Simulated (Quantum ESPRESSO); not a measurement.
## MnO2: cost and accuracy of the plane-wave cutoff

Wanted: the cheapest choice of the plane-wave cutoff that holds the magnetic results of MnO2.

Method: PBE; plane waves with GBRV 1.5 PBE potentials, no spin-orbit coupling (settings of the first rung), in Quantum ESPRESSO 7.5.

### Step 1. The starting structure

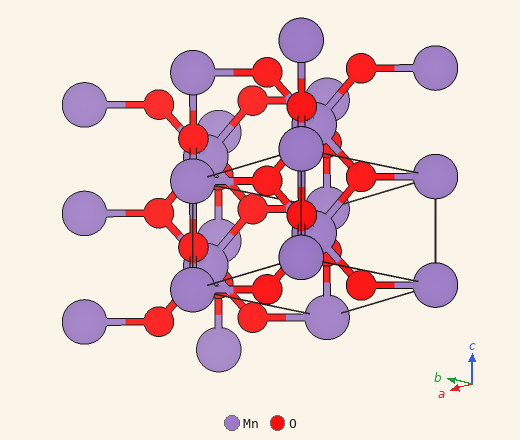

Start, viewed from a free direction; manganese light purple, oxygen red. 2×1×2 cells are drawn. Some periodic images of atoms are drawn too.

The cell comes from Materials Project 2023-11-01, a database of computed structures, and need not be the stable phase.

### Step 2. Rung 1, start ferro ++

ASE passes magmoms on as starting_magnetization. pw.x reads values of 1 or more as Bohr magnetons; where all are smaller, it reads them as fractions of the valence charge.

Input file pw.py:

```python
from ase import Atoms
from ase.calculators.espresso import Espresso, EspressoProfile

atoms = Atoms(['Mn', 'Mn', 'O', 'O', 'O', 'O'],
    cell=[[4.33057597, 0.0, 0.0],
         [0.0, 4.46231267, 0.0],
         [0.0, 0.0, 2.8624768]],
    scaled_positions=[[0.0, 0.0, 0.0],
         [0.5, 0.5, 0.5],
         [0.78600764, 0.17703733, 0.5],
         [0.71399236, 0.67703733, 0.0],
         [0.28600764, 0.32296267, 0.0],
         [0.21399236, 0.82296267, 0.5]],
    pbc=True,
    magmoms=[4.5, 4.5, 0.0, 0.0, 0.0, 0.0])
input_data = {
    'control': {'calculation': 'scf', 'prefix': 'pwscf', 'outdir': './tmp', 'disk_io': 'nowf'},
    'system': {'ecutwfc': 18.0, 'ecutrho': 126.0, 'nbnd': 42, 'occupations': 'smearing', 'smearing': 'fd', 'degauss': 0.00367493, 'nspin': 2},
    'electrons': {'conv_thr': 1.2e-08, 'electron_maxstep': 150, 'mixing_beta': 0.3},
}
atoms.calc = Espresso(
    profile=EspressoProfile(command='mpirun -n 2 pw.x -nk 2', pseudo_dir='pseudo'),
    pseudopotentials={'Mn': 'mn_pbe_v1.5.uspp.F.UPF', 'O': 'o_pbe_v1.2.uspp.F.UPF'},
    input_data=input_data,
    kpts=(8, 8, 8),
    koffset=(0, 0, 0))
atoms.get_potential_energy()
energy = atoms.calc.results['free_energy']
print(f'free energy: {energy:.6f} eV')
print('site moments (muB):', atoms.get_magnetic_moments().round(3))
```

Started as:

```bash
$ OMP_NUM_THREADS=1 python3 pw.py > pw.log
```

Output:

```text
free energy: -7427.841506 eV
site moments (muB): [2.384 2.384 0.09  0.09  0.09  0.09 ]

--- espresso.pwo ---
Program PWSCF v.7.5 starts

Warning: card &CELL ignored
Warning: card &FCP ignored
Warning: card &RISM ignored

     Message from routine setup:
     using ibrav=0 with symmetry is DISCOURAGED, use correct ibrav instead

     K-points division:     npool     =       2
     Subspace diagonalization in iterative solution of the eigenvalue problem:

     bravais-lattice index     =            0
     lattice parameter (alat)  =       8.1836  a.u.
     unit-cell volume          =     373.2882 (a.u.)^3
     number of atoms/cell      =            6
     number of atomic types    =            2
     number of electrons       =        54.00
     number of Kohn-Sham states=           42
     kinetic-energy cutoff     =      18.0000  Ry
     charge density cutoff     =     126.0000  Ry
     scf convergence threshold =      1.2E-08
     mixing beta               =       0.3000
     number of iterations used =            8  plain     mixing
     Exchange-correlation= SLA  PW   PBE  PBE
                           (   1   4   3   4   0   0   0)

     celldm(1)=   8.183603  celldm(2)=   0.000000  celldm(3)=   0.000000
     celldm(4)=   0.000000  celldm(5)=   0.000000  celldm(6)=   0.000000

     crystal axes: (cart. coord. in units of alat)
               a(1) = (   1.000000   0.000000   0.000000 )
               a(2) = (   0.000000   1.030420   0.000000 )
               a(3) = (   0.000000   0.000000   0.660992 )

     reciprocal axes: (cart. coord. in units 2 pi/alat)
               b(1) = (  1.000000  0.000000  0.000000 )
               b(2) = (  0.000000  0.970478  0.000000 )
               b(3) = (  0.000000  0.000000  1.512877 )

     PseudoPot. # 1 for Mn read from file:
     mn_pbe_v1.5.uspp.F.UPF
     Pseudo is Ultrasoft + core correction, Zval = 15.0

     PseudoPot. # 2 for O  read from file:
     o_pbe_v1.2.uspp.F.UPF
     Pseudo is Ultrasoft + core correction, Zval =  6.0

     atomic species   valence    mass     pseudopotential
     Mn               15.00    54.93804     Mn( 1.00)
     O                 6.00    15.99900     O ( 1.00)

     Starting magnetic structure
     atomic species   magnetization
     Mn              0.300
     O               0.000

      8 Sym. Ops., with inversion, found ( 4 have fractional translation)

   Cartesian axes

     site n.     atom                  positions (alat units)
         1        Mn     tau(   1) = (   0.0000000   0.0000000   0.0000000  )
         2        Mn     tau(   2) = (   0.5000000   0.5152101   0.3304961  )
         3        O      tau(   3) = (   0.7860076   0.1824228   0.3304961  )
         4        O      tau(   4) = (   0.7139924   0.6976329   0.0000000  )
         5        O      tau(   5) = (   0.2860076   0.3327872   0.0000000  )
         6        O      tau(   6) = (   0.2139924   0.8479973   0.3304961  )

     number of k points=   125  Fermi-Dirac smearing, width (Ry)=  0.0037

     Number of k-points >= 100: set verbosity='high' to print them.

     Dense  grid:     8917 G-vectors     FFT dimensions: (  30,  32,  20)

     Smooth grid:     3891 G-vectors     FFT dimensions: (  24,  24,  16)

     Check: negative core charge=   -0.000410
     Generating pointlists ...
     new r_m :   0.1790 (alat units)  1.4648 (a.u.) for type    1
     new r_m :   0.1790 (alat units)  1.4648 (a.u.) for type    2

     Initial potential from superposition of free atoms

     starting charge      52.9998, renormalised to      54.0000
     Starting wfcs are   42 randomized atomic wfcs

     Self-consistent Calculation

     iteration #  1     ecut=    18.00 Ry     beta= 0.30
     Davidson diagonalization with overlap
     ethr =  1.00E-02,  avg # of iterations =  5.0

     total energy              =    -544.69634408 Ry
     estimated scf accuracy    <       7.20999311 Ry

     total magnetization       =     6.00 Bohr mag/cell
     absolute magnetization    =     6.13 Bohr mag/cell

     iteration #  2     ecut=    18.00 Ry     beta= 0.30
     Davidson diagonalization with overlap
     ethr =  1.00E-02,  avg # of iterations =  2.0

     total energy              =    -545.63102493 Ry
     estimated scf accuracy    <       1.70992177 Ry

     total magnetization       =     5.21 Bohr mag/cell
     absolute magnetization    =     5.56 Bohr mag/cell

     [... further iterations left out ...]

     iteration # 14     ecut=    18.00 Ry     beta= 0.30
     Davidson diagonalization with overlap
     ethr =  1.07E-08,  avg # of iterations =  1.0

     negative rho (up, down):  0.000E+00 1.799E-03

     total energy              =    -545.93630763 Ry
     estimated scf accuracy    <       0.00000004 Ry

     total magnetization       =     5.93 Bohr mag/cell
     absolute magnetization    =     6.08 Bohr mag/cell

     iteration # 15     ecut=    18.00 Ry     beta= 0.30
     Davidson diagonalization with overlap
     ethr =  6.63E-11,  avg # of iterations =  2.0

     negative rho (up, down):  0.000E+00 1.810E-03

     Magnetic moment per site  (integrated on atomic sphere of radius R)
     atom   1 (R=0.179)  charge= 11.8475  magn=  2.3835
     atom   2 (R=0.179)  charge= 11.8475  magn=  2.3835
     atom   3 (R=0.179)  charge=  5.2371  magn=  0.0902
     atom   4 (R=0.179)  charge=  5.2371  magn=  0.0902
     atom   5 (R=0.179)  charge=  5.2371  magn=  0.0902
     atom   6 (R=0.179)  charge=  5.2371  magn=  0.0902

     End of self-consistent calculation

     Number of k-points >= 100: set verbosity='high' to print the bands.

     the Fermi energy is    11.0064 ev

!    total energy              =    -545.93632893 Ry
     estimated scf accuracy    <          7.4E-09 Ry
     smearing contrib. (-TS)   =      -0.00098162 Ry
     internal energy E=F+TS    =    -545.93534731 Ry

     The total energy is F=E-TS. E is the sum of the following terms:
     one-electron contribution =    -248.09946187 Ry
     hartree contribution      =     149.74702876 Ry
     xc contribution           =     -80.52865134 Ry
     ewald contribution        =    -367.05426286 Ry

     total magnetization       =     5.93 Bohr mag/cell
     absolute magnetization    =     6.08 Bohr mag/cell

     convergence has been achieved in  15 iterations

=------------------------------------------------------------------------------=
   JOB DONE.
=------------------------------------------------------------------------------=
```

It took 55 s on 2 MPI ranks of Intel Xeon Platinum 8488C (Sapphire Rapids), shared host; peak memory 0.3 GiB; 1.8 min of CPU time.

Spin moment in the atom's sphere by atom:

```csv
atom,spin moment in the atom's sphere (μB)
Mn1,2.38
Mn2,2.38
O3,0.09
O4,0.09
O5,0.09
O6,0.09
```

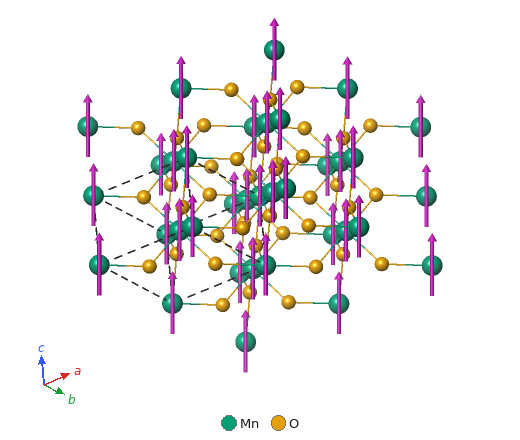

Spin moment in the atom's sphere as arrows, the longest 2.38 μB. Up and down stand for the sign. Arrows give size and sign along the axis of quantisation, drawn up and down the page. 2×2×2 cells are drawn. Some periodic images of atoms are drawn too.

Read from the output:

* magnetization: 5.926 μB
* final state: ferromagnetic

### Step 3. Rung 1, start antiferro +-

Changes to pw.py since step 2:

```diff
@@ -14,6 +14,6 @@
     pbc=True,
-    magmoms=[4.5, 4.5, 0.0, 0.0, 0.0, 0.0])
+    magmoms=[4.5, -4.5, 0.0, 0.0, 0.0, 0.0])
 input_data = {
     'control': {'calculation': 'scf', 'prefix': 'pwscf', 'outdir': './tmp', 'disk_io': 'nowf'},
-    'system': {'ecutwfc': 18.0, 'ecutrho': 126.0, 'nbnd': 42, 'occupations': 'smearing', 'smearing': 'fd', 'degauss': 0.00367493, 'nspin': 2},
+    'system': {'ecutwfc': 18.0, 'ecutrho': 126.0, 'nbnd': 37, 'occupations': 'smearing', 'smearing': 'fd', 'degauss': 0.00367493, 'nspin': 2},
     'electrons': {'conv_thr': 1.2e-08, 'electron_maxstep': 150, 'mixing_beta': 0.3},
```

Input file espresso.pwi:

```
&CONTROL
   calculation      = 'scf'
   outdir           = './tmp'
   prefix           = 'pwscf'
   disk_io          = 'nowf'
   pseudo_dir       = 'pseudo'
/
&SYSTEM
   nbnd             = 37
   ecutwfc          = 18.0
   ecutrho          = 126.0
   occupations      = 'smearing'
   degauss          = 0.00367493
   smearing         = 'fd'
   nspin            = 2
   starting_magnetization(1) = 4.5
   starting_magnetization(2) = -4.5
   starting_magnetization(3) = 0.0
   ntyp             = 3
   nat              = 6
   ibrav            = 0
/
&ELECTRONS
   electron_maxstep = 150
   conv_thr         = 1.2e-08
   mixing_beta      = 0.3
/
&IONS
/
&CELL
/
&FCP
/
&RISM
/
ATOMIC_SPECIES
Mn  54.938044 mn_pbe_v1.5.uspp.F.UPF
Mn1 54.938044 mn_pbe_v1.5.uspp.F.UPF
O  15.999 o_pbe_v1.2.uspp.F.UPF

K_POINTS automatic
8 8 8  0 0 0

CELL_PARAMETERS angstrom
4.33057597000000 0.00000000000000 0.00000000000000
0.00000000000000 4.46231267000000 0.00000000000000
0.00000000000000 0.00000000000000 2.86247680000000

ATOMIC_POSITIONS angstrom
Mn  0.0000000000 0.0000000000 0.0000000000  
Mn1 2.1652879850 2.2311563350 1.4312384000  
O  3.4038657980 0.7899959207 1.4312384000  
O  3.0919981570 3.0211522557 0.0000000000  
O  1.2385778130 1.4411604143 0.0000000000  
O  0.9267101720 3.6723167493 1.4312384000
```

Started as:

```bash
$ OMP_NUM_THREADS=1 python3 pw.py > pw.log
```

Output:

```text
     [... lines left out ...]
free energy: -7428.044037 eV
site moments (muB): [ 2.202 -2.202  0.048 -0.048 -0.048  0.048]
--- espresso.pwo ---
Program PWSCF v.7.5 starts
     [... lines left out ...]
     number of atoms/cell      =            6
     [... lines left out ...]
     number of electrons       =        54.00
     number of Kohn-Sham states=           37
     kinetic-energy cutoff     =      18.0000  Ry
     charge density cutoff     =     126.0000  Ry
     scf convergence threshold =      1.2E-08
     [... lines left out ...]
      4 Sym. Ops., with inversion, found
     [... lines left out ...]
     number of k points=   170  Fermi-Dirac smearing, width (Ry)=  0.0037
     [... lines left out ...]
     iteration # 16     ecut=    18.00 Ry     beta= 0.30
     [... lines left out ...]
     Magnetic moment per site  (integrated on atomic sphere of radius R)
     atom   1 (R=0.179)  charge= 11.8501  magn=  2.2023
     atom   2 (R=0.179)  charge= 11.8501  magn= -2.2023
     atom   3 (R=0.179)  charge=  5.2326  magn=  0.0480
     atom   4 (R=0.179)  charge=  5.2326  magn= -0.0480
     atom   5 (R=0.179)  charge=  5.2326  magn= -0.0480
     atom   6 (R=0.179)  charge=  5.2326  magn=  0.0480
     [... lines left out ...]
     the Fermi energy is    10.9454 ev
!    total energy              =    -545.95121468 Ry
     estimated scf accuracy    <          6.9E-09 Ry
     smearing contrib. (-TS)   =      -0.00079030 Ry
     [... lines left out ...]
     total magnetization       =    -0.00 Bohr mag/cell
     absolute magnetization    =     5.40 Bohr mag/cell
     convergence has been achieved in  16 iterations
```

The job ended after 71 s (2 MPI ranks; peak memory 0.32 GiB; 2.3 min of CPU time).

Spin moment in the atom's sphere by atom:

```csv
atom,spin moment in the atom's sphere (μB)
Mn1,2.20
Mn2,-2.20
O3,0.05
O4,-0.05
O5,-0.05
O6,0.05
```

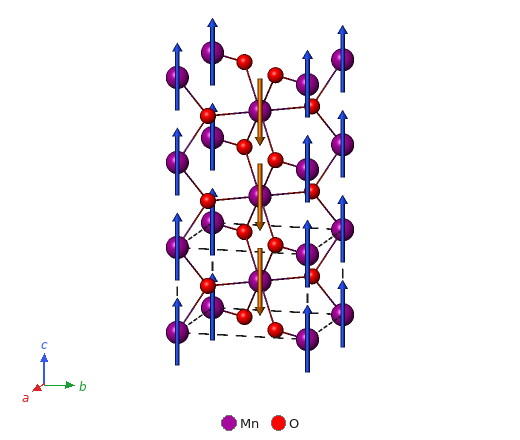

Spin moment in the atom's sphere as arrows, the longest 2.20 μB. Up and down stand for the sign. Arrows give size and sign along the axis of quantisation, drawn up and down the page. The two directions have two colours. 1×1×3 cells are drawn. Some periodic images of atoms are drawn too.

This step gave:

| Item | Value |
| --- | --- |
| magnetization | 0 μB |
| final state | antiferromagnetic |

### Step 4. Rung 2, start ferro ++

Changes to pw.py since step 3:

```diff
@@ -14,6 +14,6 @@
     pbc=True,
-    magmoms=[4.5, -4.5, 0.0, 0.0, 0.0, 0.0])
+    magmoms=[4.5, 4.5, 0.0, 0.0, 0.0, 0.0])
 input_data = {
     'control': {'calculation': 'scf', 'prefix': 'pwscf', 'outdir': './tmp', 'disk_io': 'nowf'},
-    'system': {'ecutwfc': 18.0, 'ecutrho': 126.0, 'nbnd': 37, 'occupations': 'smearing', 'smearing': 'fd', 'degauss': 0.00367493, 'nspin': 2},
+    'system': {'ecutwfc': 24.0, 'ecutrho': 168.0, 'nbnd': 42, 'occupations': 'smearing', 'smearing': 'fd', 'degauss': 0.00367493, 'nspin': 2},
     'electrons': {'conv_thr': 1.2e-08, 'electron_maxstep': 150, 'mixing_beta': 0.3},
```

Started as:

```bash
$ OMP_NUM_THREADS=1 python3 pw.py > pw.log
```

Output:

```text
     [... lines left out ...]
free energy: -7495.049232 eV
site moments (muB): [2.439 2.439 0.085 0.085 0.085 0.085]
--- espresso.pwo ---
Program PWSCF v.7.5 starts
     [... lines left out ...]
     number of atoms/cell      =            6
     [... lines left out ...]
     number of electrons       =        54.00
     number of Kohn-Sham states=           42
     kinetic-energy cutoff     =      24.0000  Ry
     charge density cutoff     =     168.0000  Ry
     scf convergence threshold =      1.2E-08
     [... lines left out ...]
      8 Sym. Ops., with inversion, found ( 4 have fractional translation)
     [... lines left out ...]
     number of k points=   125  Fermi-Dirac smearing, width (Ry)=  0.0037
     [... lines left out ...]
     iteration # 13     ecut=    24.00 Ry     beta= 0.30
     [... lines left out ...]
     Magnetic moment per site  (integrated on atomic sphere of radius R)
     atom   1 (R=0.179)  charge= 11.7331  magn=  2.4389
     atom   2 (R=0.179)  charge= 11.7331  magn=  2.4389
     atom   3 (R=0.179)  charge=  5.2325  magn=  0.0848
     atom   4 (R=0.179)  charge=  5.2325  magn=  0.0848
     atom   5 (R=0.179)  charge=  5.2325  magn=  0.0848
     atom   6 (R=0.179)  charge=  5.2325  magn=  0.0848
     [... lines left out ...]
     the Fermi energy is    10.9446 ev
!    total energy              =    -550.87600606 Ry
     estimated scf accuracy    <          8.5E-09 Ry
     smearing contrib. (-TS)   =      -0.00020696 Ry
     [... lines left out ...]
     total magnetization       =     5.99 Bohr mag/cell
     absolute magnetization    =     6.20 Bohr mag/cell
     convergence has been achieved in  13 iterations
```

The job ended after 75 s (2 MPI ranks; peak memory 0.37 GiB; 2.5 min of CPU time).

Numbers from this step:

| Item | Value |
| --- | --- |
| magnetization | 5.994 μB |
| final state | ferromagnetic |
| largest moment | 2.439 μB |

### Step 5. Rung 2, start antiferro +-

Changes to pw.py since step 4:

```diff
@@ -14,6 +14,6 @@
     pbc=True,
-    magmoms=[4.5, 4.5, 0.0, 0.0, 0.0, 0.0])
+    magmoms=[4.5, -4.5, 0.0, 0.0, 0.0, 0.0])
 input_data = {
     'control': {'calculation': 'scf', 'prefix': 'pwscf', 'outdir': './tmp', 'disk_io': 'nowf'},
-    'system': {'ecutwfc': 24.0, 'ecutrho': 168.0, 'nbnd': 42, 'occupations': 'smearing', 'smearing': 'fd', 'degauss': 0.00367493, 'nspin': 2},
+    'system': {'ecutwfc': 24.0, 'ecutrho': 168.0, 'nbnd': 37, 'occupations': 'smearing', 'smearing': 'fd', 'degauss': 0.00367493, 'nspin': 2},
     'electrons': {'conv_thr': 1.2e-08, 'electron_maxstep': 150, 'mixing_beta': 0.3},
```

Started as:

```bash
$ OMP_NUM_THREADS=1 python3 pw.py > pw.log
```

Output:

```text
     [... lines left out ...]
free energy: -7495.238325 eV
site moments (muB): [ 2.265 -2.265  0.05  -0.05  -0.05   0.05 ]
--- espresso.pwo ---
Program PWSCF v.7.5 starts
     [... lines left out ...]
     number of atoms/cell      =            6
     [... lines left out ...]
     number of electrons       =        54.00
     number of Kohn-Sham states=           37
     kinetic-energy cutoff     =      24.0000  Ry
     charge density cutoff     =     168.0000  Ry
     scf convergence threshold =      1.2E-08
     [... lines left out ...]
      4 Sym. Ops., with inversion, found
     [... lines left out ...]
     number of k points=   170  Fermi-Dirac smearing, width (Ry)=  0.0037
     [... lines left out ...]
     iteration # 14     ecut=    24.00 Ry     beta= 0.30
     [... lines left out ...]
     Magnetic moment per site  (integrated on atomic sphere of radius R)
     atom   1 (R=0.179)  charge= 11.7365  magn=  2.2647
     atom   2 (R=0.179)  charge= 11.7365  magn= -2.2647
     atom   3 (R=0.179)  charge=  5.2265  magn=  0.0495
     atom   4 (R=0.179)  charge=  5.2265  magn= -0.0495
     atom   5 (R=0.179)  charge=  5.2265  magn= -0.0495
     atom   6 (R=0.179)  charge=  5.2265  magn=  0.0495
     [... lines left out ...]
     the Fermi energy is    10.8074 ev
!    total energy              =    -550.88990419 Ry
     estimated scf accuracy    <          1.1E-09 Ry
     smearing contrib. (-TS)   =      -0.00054367 Ry
     [... lines left out ...]
     total magnetization       =     0.00 Bohr mag/cell
     absolute magnetization    =     5.55 Bohr mag/cell
     convergence has been achieved in  14 iterations
```

Elapsed: 87 s, on 2 MPI ranks; peak memory 0.39 GiB.

Numbers from this step:

* magnetization: 0 μB
* final state: antiferromagnetic
* largest moment: 2.265 μB

### Step 6. Rung 3, start ferro ++

Changes to pw.py since step 5:

```diff
@@ -14,6 +14,6 @@
     pbc=True,
-    magmoms=[4.5, -4.5, 0.0, 0.0, 0.0, 0.0])
+    magmoms=[4.5, 4.5, 0.0, 0.0, 0.0, 0.0])
 input_data = {
     'control': {'calculation': 'scf', 'prefix': 'pwscf', 'outdir': './tmp', 'disk_io': 'nowf'},
-    'system': {'ecutwfc': 24.0, 'ecutrho': 168.0, 'nbnd': 37, 'occupations': 'smearing', 'smearing': 'fd', 'degauss': 0.00367493, 'nspin': 2},
+    'system': {'ecutwfc': 32.0, 'ecutrho': 224.0, 'nbnd': 42, 'occupations': 'smearing', 'smearing': 'fd', 'degauss': 0.00367493, 'nspin': 2},
     'electrons': {'conv_thr': 1.2e-08, 'electron_maxstep': 150, 'mixing_beta': 0.3},
```

Started as:

```bash
$ OMP_NUM_THREADS=1 python3 pw.py > pw.log
```

Output:

```text
     [... lines left out ...]
free energy: -7506.597803 eV
site moments (muB): [2.414 2.414 0.088 0.088 0.088 0.088]
--- espresso.pwo ---
Program PWSCF v.7.5 starts
     [... lines left out ...]
     number of atoms/cell      =            6
     [... lines left out ...]
     number of electrons       =        54.00
     number of Kohn-Sham states=           42
     kinetic-energy cutoff     =      32.0000  Ry
     charge density cutoff     =     224.0000  Ry
     scf convergence threshold =      1.2E-08
     [... lines left out ...]
      8 Sym. Ops., with inversion, found ( 4 have fractional translation)
     [... lines left out ...]
     number of k points=   125  Fermi-Dirac smearing, width (Ry)=  0.0037
     [... lines left out ...]
     iteration # 13     ecut=    32.00 Ry     beta= 0.30
     [... lines left out ...]
     Magnetic moment per site  (integrated on atomic sphere of radius R)
     atom   1 (R=0.179)  charge= 11.6564  magn=  2.4139
     atom   2 (R=0.179)  charge= 11.6564  magn=  2.4139
     atom   3 (R=0.179)  charge=  5.2195  magn=  0.0876
     atom   4 (R=0.179)  charge=  5.2195  magn=  0.0876
     atom   5 (R=0.179)  charge=  5.2195  magn=  0.0876
     atom   6 (R=0.179)  charge=  5.2195  magn=  0.0876
     [... lines left out ...]
     the Fermi energy is    11.0216 ev
!    total energy              =    -551.72481044 Ry
     estimated scf accuracy    <          3.0E-09 Ry
     smearing contrib. (-TS)   =      -0.00013624 Ry
     [... lines left out ...]
     total magnetization       =     6.00 Bohr mag/cell
     absolute magnetization    =     6.19 Bohr mag/cell
     convergence has been achieved in  13 iterations
```

The job ended after 93 s (2 MPI ranks; peak memory 0.46 GiB; 3.1 min of CPU time).

Numbers from this step:

```yaml
magnetization: 5.997 μB
final_state: ferromagnetic
largest_moment: 2.414 μB
```

(Part 1 of 2 ends here.)

[Logs and program files are shortened in this print: banners, set-up blocks, solver, clock and traceback lines can be left out without a mark of their own.]

[Logs are printed without paths, hosts, clocks, repeated set-up lines and the standing remarks that a program may print on its own settings, such as how far it seeks lower states.]

[Hosts, paths, dates, database ids (printed as entryN), source tags and the programs' standing remarks are cut or masked in the printed files.]

[Where a cell is said to come from a database of computed structures, the database is the Materials Project.]
